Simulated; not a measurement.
# How the atoms sit in HgTe

Coloradoite (HgTe) (space group F4̄3m, No. 216), with a = 6.435 Å. Cell and atoms were relaxed with LDA.

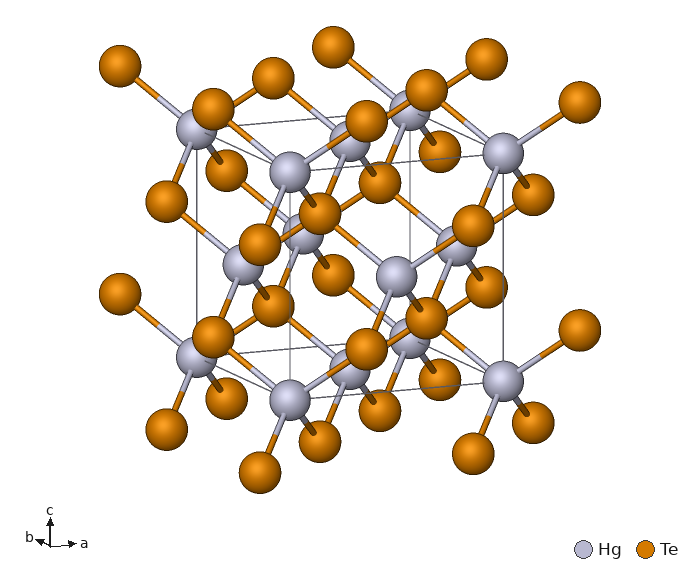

The frame is the conventional cell. Atoms beyond the cell are drawn where they complete the neighbours of those inside.

Each Hg has four Te neighbours, 2.79 Å away, at the corners of a regular tetrahedron. The HgTe₄ tetrahedra share corners with one another. Each Te is bound to four Hg. The bonds link all atoms into one three-dimensional net.

With 4 formula units in a cell of 266.4 Å³ the density is 8.18 g/cm³.

The run (cell relaxation, LDA, HgTe, 2 atoms, k-mesh 12×12×12, cutoff 420 eV) took 16 s on 4 threads of Arm Neoverse V1, shared host.
